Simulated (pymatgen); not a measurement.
# Simulated X-ray powder pattern of GeSe

GeSe is orthorhombic, space group Pnma (No. 62). The X-ray powder pattern was calculated from the crystal structure from 5° to 60° for Cu Kα₁ radiation (1.5406 Å) (kinematic theory, neutral, spherical atoms, the atoms at rest). Lines under 2 % of the strongest are left out.

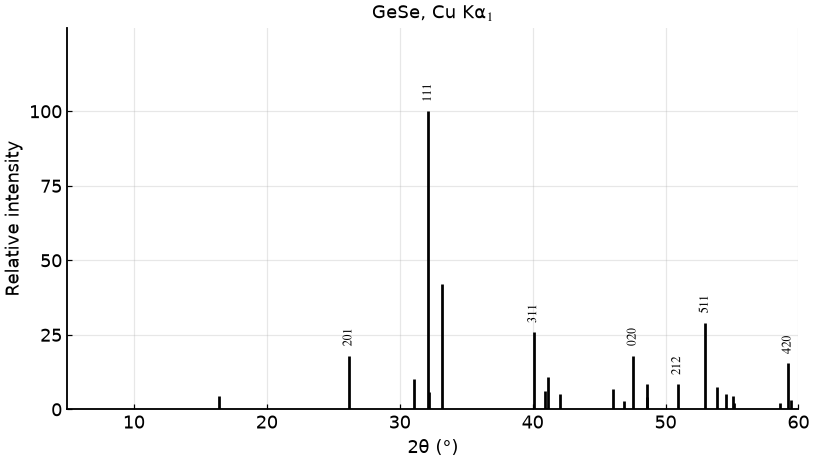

**Which spacing of lattice planes gives the strongest line?** d = λ / (2 sin θ) = 1.5406 / (2 × sin 16.075°) = 2.782 Å; the planes are (111).

**Where would the line at 33.18° stand with Co Kα radiation (1.79026 Å)?** The spacing stays at 2.697 Å, so sin θ = 1.79026 / (2 × 2.697) = 0.3318 and 2θ = 38.8°.

Measured cost: 1.3 s on 1 thread of Arm Neoverse V2, shared host (pymatgen, X-ray powder pattern, GeSe).
